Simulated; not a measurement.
The crystal is GaP (F-43m).

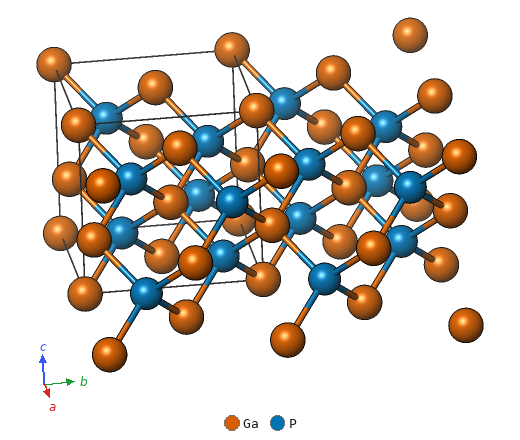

The structure (gallium orange, phosphorus blue). Bonds to atoms that aren't drawn are left out. 2×2×1 conventional cells are drawn. Some periodic images of atoms are drawn too.

The structure is cubic, space group F-43m (No. 216). Conventional cell: a = 5.451 Å, b = 5.451 Å, c = 5.451 Å, α = 90.00°, β = 90.00°, γ = 90.00°. Nearest to Ga lie 4 P at 2.36 Å. P has 4 Ga at 2.36 Å nearest. Farther neighbours are not listed.

```xyz
2
Lattice="0.0000 2.7252 2.7252 2.7252 0.0000 2.7252 2.7252 2.7252 0.0000" Properties=species:S:1:pos:R:3 pbc="T T T"
Ga    0.0000    0.0000    0.0000
P     1.3626    1.3626    1.3626
```

The cell and positions come from the Crystallography Open Database and are kept as given unless a step says otherwise.

Gaps computed with an electronic-structure code without a self-energy: PBE 1.60 eV and PBE+SOC 1.58 eV.

What gap should G0W0 on PBE give (8×8×8 mesh, 1089 empty bands, screening to 520 eV, hard PAW files)?

About 2.20 eV: on its mesh the run moves the gap from 1.64 eV by +0.60 eV, and the mesh misses the edges by 0.04 eV. Bands and cutoff are finite, so the gap is not at the basis limit. The miss can reach some tenths of an eV and take either sign; the mesh is an error of its own. The many-body steps are scalar-relativistic: spin-orbit coupling is not in them.

Measured cost of the runs behind these results (GaP, 2 atoms, k-mesh 8×8×8), all on 1 × NVIDIA H100 80GB HBM3 (shared by up to 6 runs) with 3 threads of AMD EPYC 7R13 (Zen 3), shared host:

| run | level | cutoff | empty bands | screening cutoff | frequencies | wall time |
| --- | --- | --- | --- | --- | --- | --- |
| SCF and bands | PBE | 420 eV | – | – | – | 13 s |
| G0W0 | PBE | 1020 eV | 1089 | 520 eV | contour deformation | 12 min |
| SCF and bands | PBE, spin-orbit | 420 eV | – | – | – | 7.4 s |

[Paths, hosts, dates, memory and timing lines, banners, echoed tables and standing remarks are left out of the program output.]

[Logs are printed without paths, hosts, clocks, repeated set-up lines and the standing remarks that a program may print on its own settings, such as how far it seeks lower states.]

[Runs of the session that timed out or met a known fault of the program may be left out.]

[Cells called generated may have been cut or substituted from an entry of the Crystallography Open Database or the Materials Project.]

[Hosts, paths, dates, database ids (printed as entryN), source tags and the programs' standing remarks are cut or masked in the printed files.]
